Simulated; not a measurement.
# Phonon branches of MoP

MoP in the hexagonal space group P6̄m2; a = 3.206 Å and c = 3.174 Å. The plot shows phonons computed with PBEsol by density-functional perturbation theory on 3 × 3 × 4 wavevectors (a plane-wave cutoff of 420 eV and 15 × 15 × 12 k-points), at the computed lattice constants. Acoustic and optical branches have colours of their own. The density of states beside it is slightly smoothed.

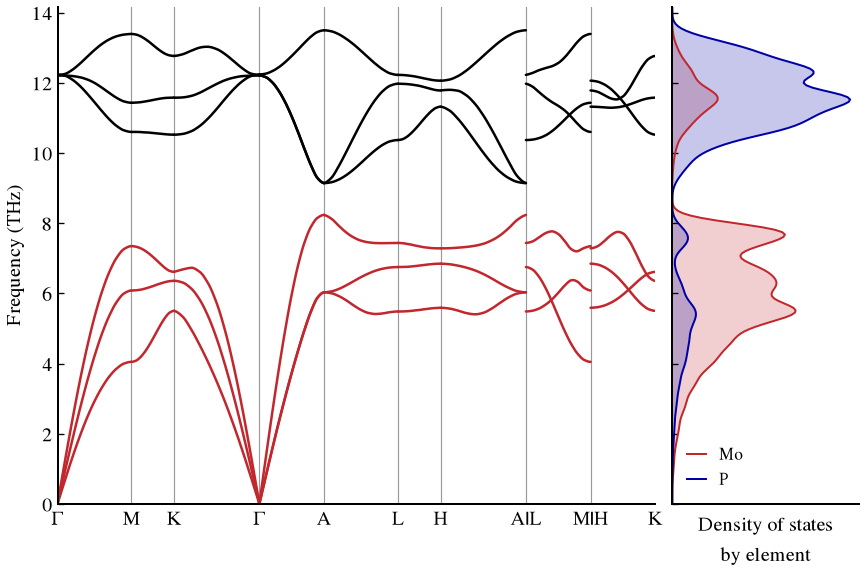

## Questions

1. Which of the acoustic branches coincide along a line from Γ?
2. What is the highest frequency on the path, in THz and in cm⁻¹?
3. What do the slopes of the acoustic branches at Γ tell?
4. How many atoms does the primitive cell hold, judging by the number of branches?

## Answers

1. Along Γ–A, for example, the two lowest branches coincide: they are the transverse acoustic pair, which reaches 6.03 THz at A.
2. 13.49 THz, which is 450 cm⁻¹.
3. Next to Γ, towards M, the slopes of the three acoustic branches are 3.7, 5.1 and 6.7 km/s; these are the speeds of sound in that direction.
4. Two: there are 6 branches, three for each atom.

Under the gap Mo carries about 85 % of the kinetic energy, over it P carries about 85 %.

Measured cost: 2.8 min on 4 threads of Intel Xeon Platinum 8488C (Sapphire Rapids), shared host (DFPT phonons, PBEsol, MoP, 2 atoms, k-mesh 15×15×12, cutoff 420 eV, q-mesh 3×3×4).
